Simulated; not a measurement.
In doubt: masses and optical values from hybrid runs of this build are listed as unsure (in some of the runs), which bears on the screening that GW takes from such a start.

System: Sr2GaSbO6 (I4/m).

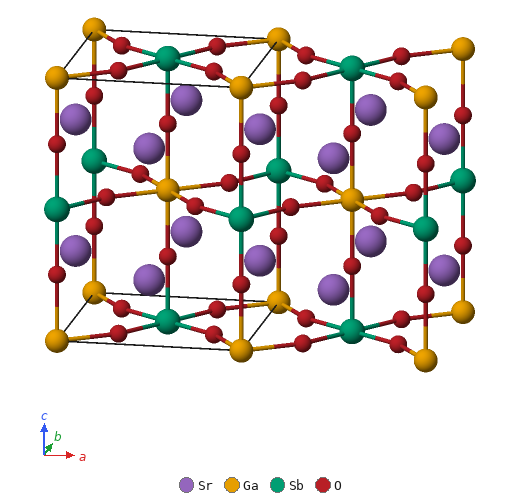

The structure (strontium purple, gallium orange, antimony teal, oxygen red). 2×1×1 conventional cells are drawn. Some periodic images of atoms are drawn too.

```xyz
10
Lattice="-2.7973 2.7973 4.0530 2.7973 -2.7973 4.0530 2.7973 2.7973 -4.0530" Properties=species:S:1:pos:R:3 pbc="T T T"
Sr    0.0000    2.7973    2.0265
Sr    2.7973    0.0000    2.0265
Ga    0.0000    0.0000    0.0000
Sb    0.0000    0.0000    4.0530
O     1.1671    1.6333    4.0530
O     1.6333   -1.1671    4.0530
O     1.1640    3.9644    0.0000
O     1.6302    1.1640    0.0000
O     0.0000    0.0000    6.0625
O     0.0000    0.0000    2.0435
```

The cell and positions are those that the Materials Project relaxed with its own functionals (PBE, PBE+U or r2SCAN), kept fixed. Spin-orbit coupling is left out unless a run names it.

Gaps computed with an electronic-structure code without a self-energy: HSE06 2.82 eV and PBE0 3.54 eV.

What gap should G0W0 on HSE06 give (4×4×4 mesh, 270 empty bands, screening to 96 eV, PAW set soft_1 files)?

About 3.60 eV: on its mesh the run moves the gap from 2.83 eV by +0.78 eV. Among the scalar-relativistic levels given, PBE0 is nearest (−0.06 eV). Bands and cutoff are finite, so the gap is not at the basis limit. The miss can reach some tenths of an eV and take either sign; the mesh is an error of its own. The many-body steps are scalar-relativistic: spin-orbit coupling is not in them.

Wall times of the underlying runs (Sr2GaSbO6, 10 atoms, k-mesh 4×4×4, cutoff 420 eV), all on 1 × NVIDIA H100 80GB HBM3 (shared by up to 6 runs) with 2 threads of AMD EPYC 7R13 (Zen 3), shared host:

| run | level | empty bands | screening cutoff | frequencies | wall time |
| --- | --- | --- | --- | --- | --- |
| SCF and bands | HSE06 | – | – | – | 43 s |
| G0W0 | HSE06 | 270 | 96 eV | contour deformation | 71 s |
| SCF and bands | PBE0 | – | – | – | 50 s |

[Paths, hosts, dates, memory and timing lines, banners, echoed tables and standing remarks are left out of the program output.]

[Logs are printed without paths, hosts, clocks, repeated set-up lines and the standing remarks that a program may print on its own settings, such as how far it seeks lower states.]

[Runs of the session that timed out or met a known fault of the program may be left out.]

[Cells called generated may have been cut or substituted from an entry of the Crystallography Open Database or the Materials Project.]

[Hosts, paths, dates, database ids (printed as entryN), source tags and the programs' standing remarks are cut or masked in the printed files.]
